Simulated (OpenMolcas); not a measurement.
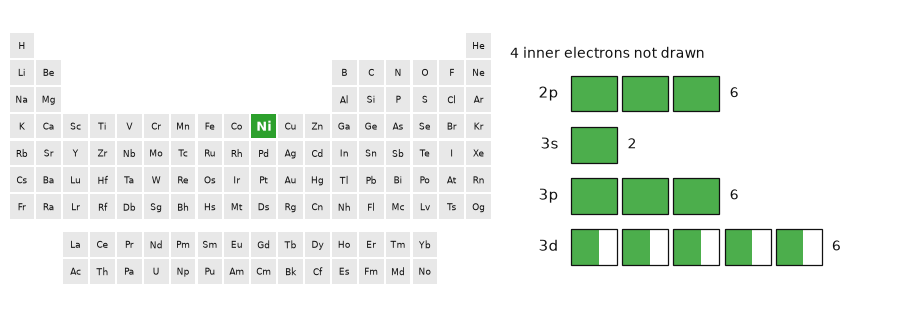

Left, the place of nickel in the periodic table; right, the outer shells of the leading configuration of the lowest level: a box for each of the 2l + 1 orbitals, shaded by the share of the shell that is filled, with the electron count at the right.

Multiconfigurational calculation for Ni⁴⁺ (part 1 of 2)

Ni⁴⁺, among 6 point charges of −2.2 e at 1.79 Å, trigonal prism (D3h), axial distortion 0.94, whose field is part of the energies. Computed at this level: state-averaged CASSCF, active space 6 electrons in the shell 3d, basis ANO-RCC-VDZP, DKH2 scalar Hamiltonian, spin-orbit coupling by RASSI with atomic mean-field integrals (OpenMolcas).

The input:
```
&GATEWAY
Coord
1

Ni 0.0 0.0 0.0
Basis=ANO-RCC-VDZP
Group=NoSym
NoMove
AngMom=0.0 0.0 0.0
AMFI
XField
6 Angstrom 0
1.290956 0.000000 1.239973 -2.200000
-0.645478 1.118000 1.239973 -2.200000
-0.645478 -1.118000 1.239973 -2.200000
1.290956 0.000000 -1.239973 -2.200000
-0.645478 1.118000 -1.239973 -2.200000
-0.645478 -1.118000 -1.239973 -2.200000
&SEWARD
&RASSCF
FileOrb=start.orb
Symmetry=1
Spin=5
nActEl=6 0 0
Inactive=9
Ras2=5
CIRoot=5 5 1
SDav=5
CIMx=300
Iter=120 100
PrWF=0.3
OrbListing=Nothing
MaxOrb=0
>>> COPY $Project.JobIph JOB001
&RASSCF
FileOrb=start.orb
Symmetry=1
Spin=3
nActEl=6 0 0
Inactive=9
Ras2=5
CIRoot=45 45 1
SDav=45
CIMx=300
Iter=120 100
PrWF=0.3
OrbListing=Nothing
MaxOrb=0
>>> COPY $Project.JobIph JOB002
&RASSCF
FileOrb=start.orb
Symmetry=1
Spin=1
nActEl=6 0 0
Inactive=9
Ras2=5
CIRoot=50 50 1
SDav=50
CIMx=300
Iter=120 100
PrWF=0.3
OrbListing=Nothing
MaxOrb=0
>>> COPY $Project.JobIph JOB003
&RASSI
NrOfJobIphs=3 5 45 50
1 2 3 4 5
1 2 3 4 5 6 7 8 9 10 11 12 13 14 15 16 17 18 19 20 21 22 23 24 25 26 27
28 29 30 31 32 33 34 35 36 37 38 39 40 41 42 43 44 45
1 2 3 4 5 6 7 8 9 10 11 12 13 14 15 16 17 18 19 20 21 22 23 24 25 26 27
28 29 30 31 32 33 34 35 36 37 38 39 40 41 42 43 44 45 46 47 48 49 50
IphNames
JOB001
JOB002
JOB003
EJob
SpinOrbit
DIPRint=1.0
SOCoupling=1000.0
Subsets=2
Property=9
'ANGMOM' 1 'ANGMOM' 2 'ANGMOM' 3 'MLTPL  1' 1 'MLTPL  1' 2 'MLTPL  1' 3
'AMFI' 1 'AMFI' 2 'AMFI' 3
SOProperty=3
'ANGMOM' 1 'ANGMOM' 2 'ANGMOM' 3
```

The file start.orb holds starting orbitals from an earlier step. A driver script formed the levels outside the program, from RASSI's spin-orbit matrix and the active-space energies, averaged over the components of each term or state.

Hardware: 1 thread of Intel Xeon @ 2.90GHz (Ice Lake), 192 GiB of memory available, shared host.

Launched with:
```bash
OMP_NUM_THREADS=1 MOLCAS_MEM=1689 MOLCAS_PROJECT=a pymolcas a.inp > a.log  # once for each step of the input, in one work folder
```

Log (extracts):
```
--- SEWARD ---
Basis set label: NI.ANO-RCC...5S4P2D1F.

      Electronic valence basis set:
      ------------------
      Associated Effective Charge  28.000000 au
      Associated Actual Charge     28.000000 au
      Nuclear Model: Point charge

      Shell  nPrim  nBasis  Cartesian Spherical Contaminant
         s      21       5        X
         p      15       4        X
         d      10       2                 X
         f       6       1                 X
                  Relativistic Douglas-Kroll-Hess integrals:
                    - DKH order of Hamiltonian: 2
                    - DKH order of Properties : 0
                  Atomic mean-field integrals
--- RASSCF ---
Wave function specifications:
      -----------------------------

      Number of closed shell electrons          18
      Number of electrons in active shells       6
      Max number of holes in RAS1 space          0
      Max nr of electrons in RAS3 space          0
      Number of inactive orbitals                9
      Number of active orbitals                  5
      Number of secondary orbitals              20
      Spin quantum number                      2.0
      State symmetry                             1
Orbital specifications:
      -----------------------

      Symmetry species                           1
                                                 a
      Frozen orbitals                            0
      Inactive orbitals                          9
      Active orbitals                            5
      RAS1 orbitals                              0
      RAS2 orbitals                              5
      RAS3 orbitals                              0
      Secondary orbitals                        20
      Deleted orbitals                           0
      Number of basis functions                 34
      Number of CSFs                             5
      Number of root(s) required                 5
      Iter CI   SX   CI       RASSCF       Energy    max ROT     max BLB   max BLB  Level Ln srch  Step   QN
          iter iter root      energy       change     param      element    value   shift minimum  type update
 Nr of preliminary CI iterations:   1
      Total energies have been shifted. Add                -1000.00 au
        1   1    7    0  -529.73665413    0.00E+00   2.12E-01*  13  26 1  8.79E-01*  0.00   0.00    SX    NO
        2   1    8    0  -530.56940592   -8.33E-01* -3.97E-02    8  21 1  4.11E-01*  0.26   0.00    SX    NO
        3   1    8    0  -530.61067063   -4.13E-02* -2.71E-02    9  22 1 -8.15E-02*  0.08   0.00    SX    NO
        4   1    8    0  -530.61621587   -5.55E-03* -1.34E-02    8  21 1  6.16E-02*  0.17   0.00    SX    NO
        5   1    8    0  -530.61785999   -1.64E-03* -4.62E-03    9  22 1 -2.98E-02*  0.12   0.66    QN   YES
        6   1    6    0  -530.61845600   -5.96E-04* -6.91E-05   11  24 1  2.63E-04*  0.14   1.01    QN   YES
        7   1    5    0  -530.61845608   -8.73E-08*  1.11E-05    8  21 1  2.75E-05   0.14   1.06    QN   YES
        8   1    4    0  -530.61845608   -1.22E-09  -5.97E-06    8  21 1  4.87E-06   0.14   1.05    QN   YES
      Convergence after  8 iterations
        9   1    4    0  -530.61845608   -4.09E-11  -5.97E-06   12  16 1  1.06E-06   0.14   1.05    QN   YES
      Natural orbitals and occupation numbers for root  1
      sym 1:   1.000000   1.000000   1.000000   1.000000   2.000000
      Natural orbitals and occupation numbers for root  2
      sym 1:   2.000000   1.000000   1.000000   1.000000   1.000000
      Natural orbitals and occupation numbers for root  3
      sym 1:   2.000000   1.000000   1.000000   1.000000   1.000000
::    RASSCF root number  1 Total energy:  -1530.64078228
::    RASSCF root number  2 Total energy:  -1530.64078228
::    RASSCF root number  3 Total energy:  -1530.60730908
::    RASSCF root number  4 Total energy:  -1530.60170340
::    RASSCF root number  5 Total energy:  -1530.60170339
--- RASSCF ---
Wave function specifications:
      -----------------------------

      Number of closed shell electrons          18
      Number of electrons in active shells       6
      Max number of holes in RAS1 space          0
      Max nr of electrons in RAS3 space          0
      Number of inactive orbitals                9
      Number of active orbitals                  5
      Number of secondary orbitals              20
      Spin quantum number                      1.0
      State symmetry                             1
Orbital specifications:
      -----------------------

      Symmetry species                           1
                                                 a
      Frozen orbitals                            0
      Inactive orbitals                          9
      Active orbitals                            5
      RAS1 orbitals                              0
      RAS2 orbitals                              5
      RAS3 orbitals                              0
      Secondary orbitals                        20
      Deleted orbitals                           0
      Number of basis functions                 34
      Number of CSFs                            45
      Number of root(s) required                45
      Iter CI   SX   CI       RASSCF       Energy    max ROT     max BLB   max BLB  Level Ln srch  Step   QN
          iter iter root      energy       change     param      element    value   shift minimum  type update
 Nr of preliminary CI iterations:   1
      Total energies have been shifted. Add                -1000.00 au
        1   1    8    0  -530.41550238    0.00E+00  -8.48E-03   13  26 1 -2.42E-02*  0.13   0.00    SX    NO
        2   1    8    0  -530.41619351   -6.91E-04* -3.01E-03    9  22 1 -1.85E-02*  0.11   0.00    SX    NO
        3   1    7    0  -530.41629884   -1.05E-04* -1.89E-03    9  22 1  7.23E-03*  0.12   0.00    SX    NO
        4   1    7    0  -530.41632819   -2.94E-05* -9.88E-04    9  22 1 -4.37E-03*  0.12   0.00    SX    NO
        5   1    7    0  -530.41633673   -8.54E-06* -3.52E-04    9  22 1  2.31E-03*  0.12   0.65    QN   YES
        6   1    4    0  -530.41634035   -3.62E-06*  1.67E-06   14  27 1 -5.65E-06   0.12   1.00    QN   YES
        7   1    2    0  -530.41634035   -6.28E-11   1.43E-07    9  22 1 -1.31E-06   0.12   1.09    QN   YES
      Convergence after  7 iterations
        8   1    2    0  -530.41634035   -2.27E-13   1.43E-07    9  22 1 -7.57E-08   0.12   1.09    QN   YES
      Natural orbitals and occupation numbers for root  1
      sym 1:   1.592700   0.756164   1.447485   0.756160   1.447491
      Natural orbitals and occupation numbers for root  2
      sym 1:   1.592926   0.756029   1.447507   0.756030   1.447509
      Natural orbitals and occupation numbers for root  3
      sym 1:   1.297953   0.607896   1.525484   0.876844   1.691823
::    RASSCF root number  1 Total energy:  -1530.50157508
::    RASSCF root number  2 Total energy:  -1530.50156607
::    RASSCF root number  3 Total energy:  -1530.50108466
::    RASSCF root number  4 Total energy:  -1530.50108465
::    RASSCF root number  5 Total energy:  -1530.49853573
::    RASSCF root number  6 Total energy:  -1530.49853573
::    RASSCF root number  7 Total energy:  -1530.49644233
::    RASSCF root number  8 Total energy:  -1530.49516745
::    RASSCF root number  9 Total energy:  -1530.49516745
::    RASSCF root number 10 Total energy:  -1530.47562604
::    RASSCF root number 11 Total energy:  -1530.47562603
::    RASSCF root number 12 Total energy:  -1530.47495962
::    RASSCF root number 13 Total energy:  -1530.47495962
::    RASSCF root number 14 Total energy:  -1530.47350588
::    RASSCF root number 15 Total energy:  -1530.47220485
::    RASSCF root number 16 Total energy:  -1530.47220485
::    RASSCF root number 17 Total energy:  -1530.47036627
::    RASSCF root number 18 Total energy:  -1530.47033108
::    RASSCF root number 19 Total energy:  -1530.46281331
::    RASSCF root number 20 Total energy:  -1530.46281330
::    RASSCF root number 21 Total energy:  -1530.45979932
::    RASSCF root number 22 Total energy:  -1530.45536522
::    RASSCF root number 23 Total energy:  -1530.45305774
::    RASSCF root number 24 Total energy:  -1530.45305774
::    RASSCF root number 25 Total energy:  -1530.45135840
::    RASSCF root number 26 Total energy:  -1530.45135839
::    RASSCF root number 27 Total energy:  -1530.45089102
::    RASSCF root number 28 Total energy:  -1530.45089102
::    RASSCF root number 29 Total energy:  -1530.44051826
::    RASSCF root number 30 Total energy:  -1530.44047728
--- RASSCF ---
Wave function specifications:
      -----------------------------

      Number of closed shell electrons          18
      Number of electrons in active shells       6
      Max number of holes in RAS1 space          0
      Max nr of electrons in RAS3 space          0
      Number of inactive orbitals                9
      Number of active orbitals                  5
      Number of secondary orbitals              20
      Spin quantum number                      0.0
      State symmetry                             1
Orbital specifications:
      -----------------------

      Symmetry species                           1
                                                 a
      Frozen orbitals                            0
      Inactive orbitals                          9
      Active orbitals                            5
      RAS1 orbitals                              0
      RAS2 orbitals                              5
      RAS3 orbitals                              0
      Secondary orbitals                        20
      Deleted orbitals                           0
      Number of basis functions                 34
      Number of CSFs                            50
      Number of root(s) required                50
      Iter CI   SX   CI       RASSCF       Energy    max ROT     max BLB   max BLB  Level Ln srch  Step   QN
          iter iter root      energy       change     param      element    value   shift minimum  type update
 Nr of preliminary CI iterations:   1
      Total energies have been shifted. Add                -1000.00 au
        1   1    7    0  -530.31570167    0.00E+00  -4.33E-03   14  27 1 -1.14E-02*  0.12   0.00    SX    NO
        2   1    7    0  -530.31587298   -1.71E-04* -1.60E-03    9  22 1 -9.35E-03*  0.11   0.00    SX    NO
        3   1    7    0  -530.31590022   -2.72E-05* -1.00E-03    9  22 1  3.76E-03*  0.11   0.00    SX    NO
        4   1    7    0  -530.31590801   -7.78E-06* -5.34E-04    9  22 1 -2.29E-03*  0.11   0.00    SX    NO
        5   1    7    0  -530.31591035   -2.34E-06* -1.92E-04    9  22 1  1.23E-03*  0.11   0.64    QN   YES
        6   1    3    0  -530.31591138   -1.03E-06*  6.53E-07    9  22 1 -2.06E-06   0.11   1.00    QN   YES
        7   1    2    0  -530.31591138   -9.32E-12   1.19E-07    9  22 1 -6.01E-07   0.11   1.22    QN   YES
      Convergence after  7 iterations
        8   1    2    0  -530.31591138   -3.64E-12   1.19E-07   10  25 1 -3.32E-08   0.11   1.22    QN   YES
      Natural orbitals and occupation numbers for root  1
      sym 1:   0.556419   0.556420   1.627842   1.631477   1.627842
      Natural orbitals and occupation numbers for root  2
      sym 1:   1.822260   1.097878   1.554700   0.918720   0.606442
      Natural orbitals and occupation numbers for root  3
      sym 1:   0.606442   0.918720   1.822208   1.554783   1.097848
::    RASSCF root number  1 Total energy:  -1530.44675818
::    RASSCF root number  2 Total energy:  -1530.44282690
::    RASSCF root number  3 Total energy:  -1530.44282689
::    RASSCF root number  4 Total energy:  -1530.43524744
::    RASSCF root number  5 Total energy:  -1530.43524744
::    RASSCF root number  6 Total energy:  -1530.43458785
::    RASSCF root number  7 Total energy:  -1530.43457650
::    RASSCF root number  8 Total energy:  -1530.42734450
::    RASSCF root number  9 Total energy:  -1530.42734450
::    RASSCF root number 10 Total energy:  -1530.41276515
::    RASSCF root number 11 Total energy:  -1530.41276515
::    RASSCF root number 12 Total energy:  -1530.41160525
::    RASSCF root number 13 Total energy:  -1530.41108713
::    RASSCF root number 14 Total energy:  -1530.41106412
::    RASSCF root number 15 Total energy:  -1530.40900144
::    RASSCF root number 16 Total energy:  -1530.40900125
::    RASSCF root number 17 Total energy:  -1530.40517359
::    RASSCF root number 18 Total energy:  -1530.40517359
::    RASSCF root number 19 Total energy:  -1530.40425277
::    RASSCF root number 20 Total energy:  -1530.40425276
::    RASSCF root number 21 Total energy:  -1530.39918643
::    RASSCF root number 22 Total energy:  -1530.39918643
::    RASSCF root number 23 Total energy:  -1530.38264692
::    RASSCF root number 24 Total energy:  -1530.36001203
::    RASSCF root number 25 Total energy:  -1530.36001201
::    RASSCF root number 26 Total energy:  -1530.35985355
::    RASSCF root number 27 Total energy:  -1530.35758568
::    RASSCF root number 28 Total energy:  -1530.35758568
::    RASSCF root number 29 Total energy:  -1530.34006598
::    RASSCF root number 30 Total energy:  -1530.33395116
```

(Continued in part 2.) Outcome of the run: converged.

Time and hardware: the OpenMolcas run behind this took 29 s on one thread of Intel Xeon Platinum 8375C (Ice Lake). The machine was shared with other jobs.
